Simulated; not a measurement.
# WC: one candidate of a structure search

Aim: relax a trial structure of WC and see where it ends.

Computed with an electronic-structure code (DFT PBE, scalar-relativistic, plane waves, PAW, unless a step's input says otherwise).

## 1. Starting point

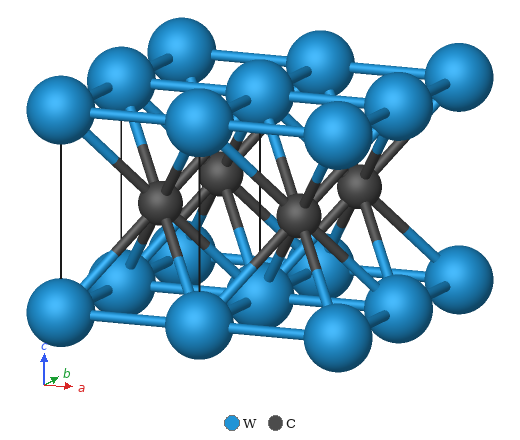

The starting structure, seen slightly off an axis (tungsten blue, carbon dark grey). 2×2×1 cells are drawn. Atoms on the faces are drawn again on the opposite ones.

As a file:

```
W C
1.0
     2.81506    0.00000    0.00000
     0.00000    2.81506    0.00000
     0.00000    0.00000    3.85663
W C
1 1
Direct
  0.00000 0.00000 0.00000
  0.50000 0.50000 0.50000
```

The cell is invented: species swapped into a database cell of FePt (P4/mmm, No. 123), with W on the Fe sites and C on the Pt sites. The dimensions are guesses.

## 2. Probe: one point on a coarse mesh

Input file input.yaml:

```yaml
crystal:
  lattice:
    - [2.81506234, 0.0, 0.0]
    - [0.0, 2.81506234, 0.0]
    - [0.0, 0.0, 3.85662585]
  atoms:
    - { symbol: W, position: [0.0, 0.0, 0.0] }
    - { symbol: C, position: [0.5, 0.5, 0.5] }
basis:
  ecutwfc: 420
kpoints:
  mp_grid: { grid: [6, 6, 4] }
hamiltonian:
  xc: pbe
scf:
  occupations: { method: gaussian, width: 0.1 }
  lower_state_search: "off"
output:
  forces: true
  stress: true
  eigenvalues: true
```

Command:

```bash
$ dft run input.yaml --threads 1 --pin off --max-ram 2560MiB --backend cpu --events-out ev --progress --plain --runs-dir out
```

The log of the run, shortened:

```text
[...]
SCF converged after 6 iterations
Free energy (F): -10630.292421 eV
[...]
E sigma→0 (E₀):  -10630.287619 eV
Entropy (-TS):   -0.009604 eV (-4.802 meV/atom)
Fermi energy:    13.496409 eV
[...]
--- Forces (eV/Å), atoms counted from 1 ---
  atom   1  W     -0.00000000     0.00000000     0.00000000
  atom   2  C      0.00000000    -0.00000000    -0.00000000
[...]
--- Stress (GPa, compression-positive) ---
      -33.582576       0.000000      -0.000000
        0.000000     -33.582576      -0.000000
       -0.000000      -0.000000     -63.940405
  P = ⅓ Tr σ = -43.7019 GPa (-437.019 kbar)
--- Band table (eV; the first three rows and the last of 30) ---
  k-point 0: bands = ["-61.4853", "-25.7130", "-25.2644", "-25.2644", "1.3019", "9.1353", "9.7397", "11.2219", "14.9818", "14.9818", "15.0520", "15.0520", "15.7839"]
[...]
```

It took 0.63 s on 1 thread of Intel Xeon Platinum 8488C (Sapphire Rapids), shared host; peak memory 0.33 GiB.

Read-out: pressure -43.7 GPa, largest force 0.00 eV/Å, gap on this mesh none (metal). A guess like this is first relaxed loosely on the coarse mesh.

## 3. Coarse relaxation

input.yaml, as its differences from that of step 2:

```diff
@@ -21 +21,6 @@
   eigenvalues: true
+relax:
+  adjacent_minimum: "off"
+  f_tol: 0.04
+  max_steps: 70
+  cell: { stress_tol: 0.4 }
```

Command:

```bash
$ dft run input.yaml --threads 1 --pin off --max-ram 2560MiB --backend cpu --events-out ev --progress --plain --runs-dir out
```

The log of the run:

```text
Warning: RAYON_NUM_THREADS=1 ignored (pool sized by the plan → 1); use --threads N
Engine: dft, x86_64-unknown-linux-gnu
Pseudopotentials: kind: paw
Pseudopotential: W, paw, valence charge 14, recommended cutoff 420 eV (normal), W.paw
Pseudopotential: C, paw, valence charge 4, recommended cutoff 420 eV (normal), C.paw
Functional definition: PBE
  parameter kappa = 0.804
  parameter beta = 0.06672455060314922
  exchange = pbe_x(kappa = kappa, mu = beta*pi^2/3)
  correlation = pbe_c(beta = beta)
Crystal: 2 atoms, lattice volume = 30.562 Å³
Basis set: ecut = 420 eV, 601 PW (Γ), exchange–correlation on 40×40×54 points (8 copies of the dense FFT grid, shifted against one another)
Bands: 13, of which v1, the nominal top of the filled ones, is band 9 counted from 1 (8 counted from 0)
Symmetry: 16 space group operations
Space group: P4/mmm (ITA 123), of the structure as read, at distance tolerance 3.1e-5 Å
k-points: 30 of 144
Non-local potential: W, projectors of the file, l = 0: 3, l = 1: 2, l = 2: 2, l = 3: 1
Non-local potential: C, projectors of the file, l = 0: 2, l = 1: 2, l = 2: 1
PAW form: soft (Blöchl's): semilocal exchange-correlation on the pseudo side does not see the compensation charge
PAW one-centre angular grid: W, 590 points (default); XC on 64 Gauss nodes
PAW one-centre angular grid: C, 110 points (default); XC on 64 Gauss nodes
Initial density: superposition of atomic densities (neutral atoms: chi_scale 0, normalization atom), corrected by the library's trained network
Initial wavefunctions: pseudopotential atomic-orbital guess
Functional: x = pbe(κ = 0.804, μ = 0.2195149727645171), c = pbe(β = 0.06672455060314922)
SCF iter   1: F=—  HF=-10630.297686 eV  |F-HF|=—  |Δ(HF+E_count)|=         —  Δρ=8.76e-3  dr2=4.30e-2  ethr=1.77e-3  ⟨swp⟩=5.0  Hψ=1904  notcnv=0
preconditioner: auto → none  [metal: Δε(μ)=0.067 eV  Ē_g=6.019 eV  σ=0.100 eV  W_gap=0.36  n_scr=6 (ndim 8)  ℏωp=21.2 eV  f_vac=0.000  D(μ)=2.11/eV (n_scr^D=20)  sad-step TF]
SCF iter   2: F=—  HF=-10630.296269 eV  |F-HF|=—  |Δ(HF+E_count)|=   1.42e-3  Δρ=6.63e-3  dr2=2.79e-2  ethr=2.39e-4  ⟨swp⟩=1.0  Hψ=630  notcnv=0
SCF iter   3: F=—  HF=-10630.292452 eV  |F-HF|=—  |Δ(HF+E_count)|=   3.82e-3  Δρ=8.35e-4  dr2=3.10e-4  ethr=1.55e-4  ⟨swp⟩=1.2  Hψ=393  notcnv=0
SCF iter   4: F=—  HF=-10630.292430 eV  |F-HF|=—  |Δ(HF+E_count)|=   2.29e-5  Δρ=2.29e-4  dr2=1.73e-5  ethr=1.72e-6  ⟨swp⟩=2.4  Hψ=524  notcnv=0
SCF iter   5: F=—  HF=-10630.292421 eV  |F-HF|=—  |Δ(HF+E_count)|=   8.81e-6  Δρ=4.35e-5  dr2=4.61e-7  ethr=9.59e-8  ⟨swp⟩=2.7  Hψ=642  notcnv=0
SCF iter   6: F=-10630.292421 eV  HF=-10630.292421 eV  |F-HF|=1.35e-9  |Δ(HF+E_count)|=   1.54e-7  Δρ=7.90e-6  dr2=1.26e-8  ethr=5.56e-10  ⟨swp⟩=6.0  Hψ=1718  notcnv=0
SCF 1 converged in 6 iterations: F = -10630.292421 eV  dr2 = 1.26e-8
relax step   1: F+E_penalty+E_count = -10630.29242089 eV  Δ(F+E_penalty+E_count) = +0.000e0 eV  max|allowed force component| = 8.875e-30 eV/Å  Δτ_max = 0.0000 Å  P = -43.702 GPa  Ω = 30.562 Å³  (6 SCF iters, dr2 threshold 1.00e-7 eV, accepted)
Crystal: 2 atoms, lattice volume = 27.617 Å³
Basis set: ecut = 420 eV, 537 PW (Γ), exchange–correlation on 40×40×54 points (8 copies of the dense FFT grid, shifted against one another)
Initial density: handed on by an earlier stage of this run
Initial wavefunctions: those handed on with the density
iter 1 solved again at ethr=3.30e-4 eV; its pass at ethr=3.10e-3 eV (dr2=5.95e-2 eV) is discarded
SCF iter   1: F=—  HF=-10631.194411 eV  |F-HF|=—  |Δ(HF+E_count)|=         —  Δρ=1.15e-2  dr2=5.92e-2  ethr=3.30e-4  ⟨swp⟩=1.0  Hψ=2645  notcnv=0
preconditioner: auto → none  [insulator: Δε(μ)=0.118 eV  Ē_g=6.672 eV  σ=0.100 eV  W_gap=0.59  n_scr=6 (ndim 8)  ℏωp=22.3 eV  f_vac=0.000  D(μ)=1.42/eV (n_scr^D=14)  ε∞_Penn≈12.2]
SCF iter   2: F=—  HF=-10631.187512 eV  |F-HF|=—  |Δ(HF+E_count)|=   6.90e-3  Δρ=4.61e-3  dr2=1.00e-2  ethr=3.29e-4  ⟨swp⟩=1.0  Hψ=390  notcnv=0
SCF iter   3: F=—  HF=-10631.186110 eV  |F-HF|=—  |Δ(HF+E_count)|=   1.40e-3  Δρ=6.54e-4  dr2=1.24e-4  ethr=5.55e-5  ⟨swp⟩=1.2  Hψ=401  notcnv=0
SCF iter   4: F=—  HF=-10631.186099 eV  |F-HF|=—  |Δ(HF+E_count)|=   1.10e-5  Δρ=1.72e-4  dr2=6.58e-6  ethr=6.86e-7  ⟨swp⟩=2.1  Hψ=504  notcnv=0
iter 5 did not close the SCF: its close was put off for the readings that it lacked (scf_convergence_deferred on its scf_iter line)
SCF iter   5: F=-10631.186101 eV  HF=-10631.186101 eV  |F-HF|=2.62e-8  |Δ(HF+E_count)|=   1.59e-6  Δρ=3.52e-5  dr2=1.90e-7  ethr=3.65e-8  ⟨swp⟩=2.3  Hψ=522  notcnv=0
SCF iter   6: F=-10631.186101 eV  HF=-10631.186101 eV  |F-HF|=1.60e-9  |Δ(HF+E_count)|=   1.13e-7  Δρ=5.67e-6  dr2=4.95e-9  ethr=1.06e-9  ⟨swp⟩=2.6  Hψ=1351  notcnv=0
SCF 2 converged in 6 iterations: F = -10631.186101 eV  dr2 = 4.95e-9
relax step   2: F+E_penalty+E_count = -10631.18610067 eV  Δ(F+E_penalty+E_count) = -8.937e-1 eV  max|allowed force component| = 3.205e-31 eV/Å  Δτ_max = 0.0000 Å  P = -39.558 GPa  Ω = 27.617 Å³  energy of the carried Pulay correction = +3.569e-3 eV  (6 SCF iters, dr2 threshold 2.00e-7 eV, accepted)
Crystal: 2 atoms, lattice volume = 25.498 Å³
Basis set: ecut = 420 eV, 519 PW (Γ), exchange–correlation on 40×40×54 points (8 copies of the dense FFT grid, shifted against one another)
iter 1 solved again at ethr=6.82e-4 eV; its pass at ethr=3.10e-3 eV (dr2=1.23e-1 eV) is discarded
SCF iter   1: F=—  HF=-10631.973938 eV  |F-HF|=—  |Δ(HF+E_count)|=         —  Δρ=1.66e-2  dr2=1.22e-1  ethr=6.82e-4  ⟨swp⟩=1.0  Hψ=2511  notcnv=0
preconditioner: auto → none  [insulator: Δε(μ)=0.210 eV  Ē_g=7.259 eV  σ=0.100 eV  W_gap=0.56  n_scr=6 (ndim 8)  ℏωp=23.3 eV  f_vac=0.000  D(μ)=1.56/eV (n_scr^D=18)  ε∞_Penn≈11.3]
SCF iter   2: F=—  HF=-10631.958606 eV  |F-HF|=—  |Δ(HF+E_count)|=   1.53e-2  Δρ=6.86e-3  dr2=2.06e-2  ethr=6.79e-4  ⟨swp⟩=1.0  Hψ=390  notcnv=0
SCF iter   3: F=—  HF=-10631.955543 eV  |F-HF|=—  |Δ(HF+E_count)|=   3.06e-3  Δρ=6.54e-4  dr2=1.01e-4  ethr=1.15e-4  ⟨swp⟩=1.5  Hψ=414  notcnv=0
SCF iter   4: F=—  HF=-10631.955565 eV  |F-HF|=—  |Δ(HF+E_count)|=   2.25e-5  Δρ=1.73e-4  dr2=3.90e-6  ethr=5.61e-7  ⟨swp⟩=2.2  Hψ=541  notcnv=0
iter 5 did not close the SCF: its close was put off for the readings that it lacked (scf_convergence_deferred on its scf_iter line)
SCF iter   5: F=-10631.955567 eV  HF=-10631.955567 eV  |F-HF|=1.16e-7  |Δ(HF+E_count)|=   1.29e-6  Δρ=3.62e-5  dr2=9.79e-8  ethr=2.17e-8  ⟨swp⟩=2.1  Hψ=548  notcnv=0
SCF iter   6: F=-10631.955567 eV  HF=-10631.955567 eV  |F-HF|=3.99e-9  |Δ(HF+E_count)|=   1.34e-7  Δρ=5.87e-6  dr2=2.51e-9  ethr=5.44e-10  ⟨swp⟩=2.6  Hψ=1365  notcnv=0
the search or the solves at the SCF's close seem to have found levels that the self-consistency loop had missed (the run counts 1). By its estimate they hold under 1e-12 electrons; where the run keeps them, the occupations were computed again with them
SCF 3 converged in 6 iterations: F = -10631.955567 eV  dr2 = 2.51e-9
relax step   3: F+E_penalty+E_count = -10631.95556685 eV  Δ(F+E_penalty+E_count) = -7.695e-1 eV  max|allowed force component| = 1.972e-30 eV/Å  Δτ_max = 0.0000 Å  P = -36.023 GPa  Ω = 25.498 Å³  energy of the carried Pulay correction = +6.355e-3 eV  (6 SCF iters, dr2 threshold 2.00e-7 eV, accepted)
[... from here on, the SCF cycles and remarks between the steps are left out ...]
relax step   4: F+E_penalty+E_count = -10632.76980735 eV  Δ(F+E_penalty+E_count) = -8.142e-1 eV  max|allowed force component| = 4.068e-31 eV/Å  Δτ_max = 0.0000 Å  P = -31.178 GPa  Ω = 23.789 Å³  energy of the carried Pulay correction = +8.749e-3 eV  (6 SCF iters, dr2 threshold 2.00e-7 eV, accepted)
relax step   5: F+E_penalty+E_count = -10633.49295495 eV  Δ(F+E_penalty+E_count) = -7.231e-1 eV  max|allowed force component| = 3.698e-31 eV/Å  Δτ_max = 0.0000 Å  P = -24.908 GPa  Ω = 22.439 Å³  energy of the carried Pulay correction = +1.074e-2 eV  (6 SCF iters, dr2 threshold 2.00e-7 eV, accepted)
relax step   6: F+E_penalty+E_count = -10634.02245726 eV  Δ(F+E_penalty+E_count) = -5.295e-1 eV  max|allowed force component| = 1.972e-31 eV/Å  Δτ_max = 0.0000 Å  P = -12.178 GPa  Ω = 21.131 Å³  energy of the carried Pulay correction = +1.277e-2 eV  (6 SCF iters, dr2 threshold 2.00e-7 eV, accepted)
relax step   7: F+E_penalty+E_count = -10634.20924156 eV  Δ(F+E_penalty+E_count) = -1.868e-1 eV  max|allowed force component| = 1.479e-31 eV/Å  Δτ_max = 0.0000 Å  P = -3.647 GPa  Ω = 20.540 Å³  energy of the carried Pulay correction = +1.368e-2 eV  (6 SCF iters, dr2 threshold 2.00e-7 eV, accepted)
relax step   8: F+E_penalty+E_count = -10634.22612305 eV  Δ(F+E_penalty+E_count) = -1.688e-2 eV  max|allowed force component| = 1.183e-30 eV/Å  Δτ_max = 0.0000 Å  P = -2.078 GPa  Ω = 20.428 Å³  energy of the carried Pulay correction = +1.389e-2 eV  (6 SCF iters, dr2 threshold 2.00e-7 eV, accepted)
relax step   9: F+E_penalty+E_count = -10634.22706917 eV  Δ(F+E_penalty+E_count) = -9.461e-4 eV  max|allowed force component| = 5.177e-31 eV/Å  Δτ_max = 0.0000 Å  P = -0.170 GPa  Ω = 20.319 Å³  energy of the carried Pulay correction = +1.407e-2 eV  (6 SCF iters, dr2 threshold 2.00e-7 eV, accepted)
relax step  10: F+E_penalty+E_count = -10634.22399361 eV  Δ(F+E_penalty+E_count) = +3.076e-3 eV  max|allowed force component| = 3.944e-31 eV/Å  Δτ_max = 0.0000 Å  P = -0.386 GPa  Ω = 20.319 Å³  stress off target by 5.59e-1 GPa  SCF on the basis re-selected at this cell (its energy is not comparable with the rows above)  (6 SCF iters)
relax step  11: F+E_penalty+E_count = -10634.22405756 eV  Δ(F+E_penalty+E_count) = -6.394e-5 eV  max|allowed force component| = 9.368e-31 eV/Å  Δτ_max = 0.0000 Å  P = +0.007 GPa  Ω = 20.298 Å³  energy of the carried Pulay correction = +3.532e-5 eV  (6 SCF iters, dr2 threshold 2.00e-7 eV, accepted)
iter 1 solved again at ethr=3.48e-8 eV; its pass at ethr=3.10e-3 eV (dr2=6.27e-6 eV) is discarded
SCF iter   1: F=—  HF=-10634.223993 eV  |F-HF|=—  |Δ(HF+E_count)|=         —  Δρ=8.90e-6  dr2=3.04e-9  ethr=3.48e-8  ⟨swp⟩=3.1  Hψ=3001  notcnv=0
preconditioner: auto → none  [insulator: Δε(μ)=0.192 eV  Ē_g=9.403 eV  σ=0.100 eV  W_gap=0.51  n_scr=6 (ndim 8)  ℏωp=26.1 eV  f_vac=0.000  D(μ)=0.39/eV (n_scr^D=0)  ε∞_Penn≈8.7]
SCF iter   2: F=—  HF=-10634.223996 eV  |F-HF|=—  |Δ(HF+E_count)|=   2.96e-6  Δρ=4.22e-6  dr2=3.99e-10  ethr=1.69e-11  ⟨swp⟩=3.0  Hψ=730  notcnv=0
iter 3 did not close the SCF: its close was put off for the readings that it lacked (scf_convergence_deferred on its scf_iter line)
SCF iter   3: F=-10634.223996 eV  HF=-10634.223996 eV  |F-HF|=6.73e-11  |Δ(HF+E_count)|=   1.22e-9  Δρ=8.66e-7  dr2=1.68e-11  ethr=2.22e-12  ⟨swp⟩=2.1  Hψ=523  notcnv=0
iter 4 did not close the SCF: its close was put off for the readings that it lacked (scf_convergence_deferred on its scf_iter line)
SCF iter   4: F=-10634.223996 eV  HF=-10634.223996 eV  |F-HF|=3.64e-12  |Δ(HF+E_count)|=  6.73e-11  Δρ=3.84e-8  dr2=1.07e-13  ethr=1.00e-12  ⟨swp⟩=1.0  Hψ=390  notcnv=0
iter 5 did not close the SCF: its close was put off for the readings that it lacked (scf_convergence_deferred on its scf_iter line)
SCF iter   5: F=-10634.223996 eV  HF=-10634.223996 eV  |F-HF|=0.00e0  |Δ(HF+E_count)|=  3.64e-12  Δρ=1.26e-8  dr2=1.02e-14  ethr=1.00e-12  ⟨swp⟩=1.0  Hψ=390  notcnv=0
iter 6 did not close the SCF: its close was put off for the readings that it lacked (scf_convergence_deferred on its scf_iter line)
SCF iter   6: F=-10634.223996 eV  HF=-10634.223996 eV  |F-HF|=5.46e-12  |Δ(HF+E_count)|=  1.82e-12  Δρ=2.62e-9  dr2=3.01e-16  ethr=1.00e-12  ⟨swp⟩=1.0  Hψ=390  notcnv=0
SCF iter   7: F=-10634.223996 eV  HF=-10634.223996 eV  |F-HF|=3.64e-12  |Δ(HF+E_count)|=  1.82e-12  Δρ=6.15e-10  dr2=2.27e-17  ethr=1.00e-12  ⟨swp⟩=1.0  Hψ=900  notcnv=0
SCF 12 converged in 7 iterations: F = -10634.223996 eV  dr2 = 2.27e-17
relax step  12: F+E_penalty+E_count = -10634.22399572 eV  Δ(F+E_penalty+E_count) = +6.183e-5 eV  max|allowed force component| = 4.930e-32 eV/Å  Δτ_max = 0.0000 Å  P = +0.005 GPa  Ω = 20.298 Å³  stress off target by 2.23e-2 GPa  SCF on the basis re-selected at this cell (its energy is not comparable with the rows above)  (7 SCF iters)
basis re-selected at this cell: Δ(F+E_penalty+E_count) = +6.183e-5 eV, ΔP = -0.002 GPa vs the last step (what re-selecting the basis moved, of the pressure what is left beyond the Pulay correction that the steps carried, after the strain that the cell walked since its last selection, with what the two solves' SCF thresholds leave and, on support functions, any second-order correction that the steps lacked; it is no measure of the basis error at this ecutwfc). This SCF's stress stands 2.23e-2 GPa from its target on what of the cell is left free (relax.cell.stress_tol is 4.00e-1 GPa) and its largest allowed force component is 4.93e-32 eV/Å (relax.f_tol is 4.00e-2 eV/Å): within both
SCF converged after 7 iterations
Free energy (F): -10634.223996 eV
Harris-Foulkes:  -10634.223996 eV  (|F-HF|=3.64e-12)
Internal energy: -10634.222064 eV  (E = F + TS)
E sigma→0 (E₀):  -10634.223030 eV
Entropy (-TS):   -0.001931 eV (-0.966 meV/atom)
Fermi energy:    21.915729 eV
--- Per-component energies (eV) ---
  E_band       = -43.691019
  E_kinetic    = 540.154751
  E_local      = -619.017550  (includes V_loc(G=0)·N_el)
  E_nonlocal   = 26.831564
  E_hartree    = 219.434240
  E_xc         = -315.804271
  E_vxc        = -299.535458  (∫ρ·V_xc dr)
  E_paw        = -8661.156025  (= ΣΔE_a)
  E_vpaw       = -130.992739  (= ΣTr[D̂ρ^β])
  E_aug_tail   = -0.000067  (compensation charges beyond the density's cutoff)
  E_ewald      = -1824.664706
  E_smearing   = -0.001931  (= −TS)
  E_closure    = 0.000000  (closes the sum)
  Σ components = -10634.223996   (vs F -10634.223996, Δ=0.00e0)
--- Forces (eV/Å), atoms counted from 1 ---
  atom   1  W      0.00000000     0.00000000     0.00000000
  atom   2  C      0.00000000     0.00000000     0.00000000
  max |Σ_I F_I| component: 9.86e-32 eV/Å
--- Stress (GPa, compression-positive) ---
       -0.002935      -0.000000       0.000000
       -0.000000      -0.002935       0.000000
        0.000000       0.000000       0.022318
  P = ⅓ Tr σ = 0.0055 GPa (0.055 kbar)
--- Band table (eV; the first three rows and the last of 30) ---
  k-point 0: bands = ["-52.7270", "-16.5930", "-16.5930", "-16.5085", "6.6732", "16.8280", "16.9716", "21.9389", "22.1356", "22.1356", "24.8864", "24.8864", "24.9113"]
  k-point 1: bands = ["-52.6970", "-16.9974", "-16.5486", "-16.5486", "8.0614", "15.8764", "17.3168", "20.0022", "20.0022", "22.4639", "25.1448", "27.1839", "27.1839"]
  k-point 2: bands = ["-52.6669", "-17.4558", "-16.5036", "-16.5036", "10.7160", "12.5338", "17.8879", "18.7361", "18.7361", "25.3924", "26.4035", "29.0108", "29.0108"]
  k-point 29: bands = ["-52.5361", "-17.3297", "-17.3297", "-17.1560", "13.6739", "13.7921", "13.7921", "13.8673", "27.8405", "27.8502", "29.6654", "29.6654", "29.7506"]
--- Relaxed structure (10 steps of the walk, 10 accepted, 2 SCFs on fresh bases) ---
  F+E_penalty+E_count = -10634.22399572 eV   max|allowed force component| = 4.930e-32 eV/Å   (the final SCF, on the basis selected at the relaxed cell)
  cell:  # Å, volume = 20.2977 Å³
    - [2.719879605672321, -8.1284661719164e-34, 2.6227498070849334e-33]
    - [-1.1596611738600731e-33, 2.719879605672321, 2.411444964335199e-33]
    - [3.0883337369250346e-33, 3.303671415428568e-33, 2.743763517991506]
  atoms:
    - { symbol: W, position: [-2.4499275652528845e-35, 5.836001858165703e-35, 1.1865811426200873e-35] }
    - { symbol: C, position: [0.5, 0.5, 0.5] }
```

Run time: 7.6 s. Hardware: 1 thread of Intel Xeon Platinum 8488C (Sapphire Rapids), shared host; peak memory 0.36 GiB.

Step by step:

```csv
step,energy from step 1 (eV/cell),largest force component (eV/Å),pressure (GPa),volume (Å³)
1,0.0000,0.0000,-43.70,30.56
2,-0.8937,0.0000,-39.56,27.62
3,-1.6631,0.0000,-36.02,25.50
4,-2.4774,0.0000,-31.18,23.79
5,-3.2005,0.0000,-24.91,22.44
6,-3.7300,0.0000,-12.18,21.13
7,-3.9168,0.0000,-3.65,20.54
8,-3.9337,0.0000,-2.08,20.43
9,-3.9346,0.0000,-0.17,20.32
10,-3.9316,0.0000,-0.39,20.32
11,-3.9316,0.0000,0.01,20.30
12,-3.9316,0.0000,0.01,20.30
```

Step 1 is the start. Steps 10, 12 each repeat the geometry before them on a plane-wave basis chosen anew, so the energy can jump there without any move.

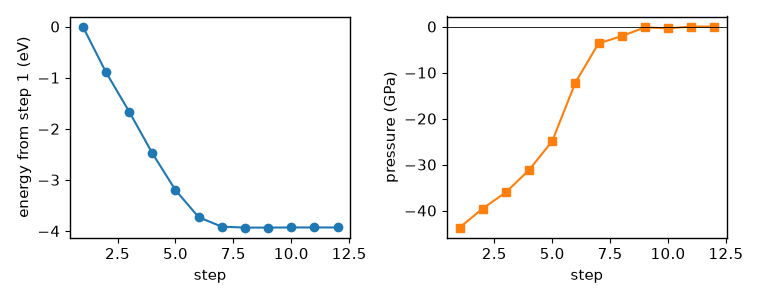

Energy and pressure along the relaxation.

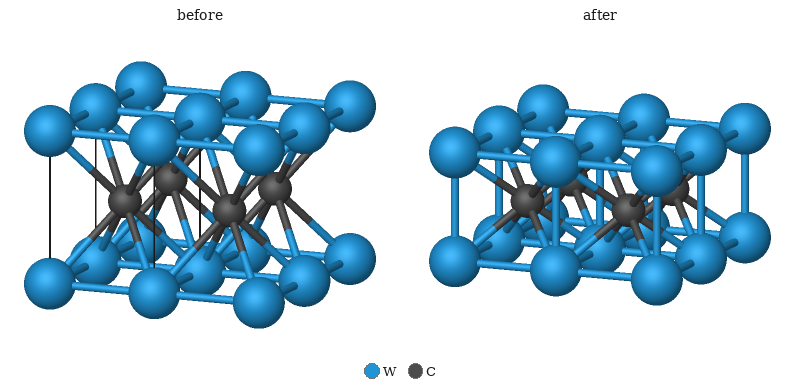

The structure before (left) and after (right) the relaxation, drawn at the same scale.

|  | before | after | change |
| --- | --- | --- | --- |
| a (Å) | 2.815 | 2.720 | -3.4 % |
| b (Å) | 2.815 | 2.720 | -3.4 % |
| c (Å) | 3.857 | 2.744 | -28.9 % |
| volume (Å³/atom) | 15.28 | 10.15 | -33.6 % |
| shortest distance (Å) | 2.771 | 2.362 | -14.8 % |
| space group (0.01 Å) | P4/mmm | P4/mmm | same |

The run keeps the 16 symmetry operations of the start, so it could not have lowered the symmetry.

[end of part 1 of 3]
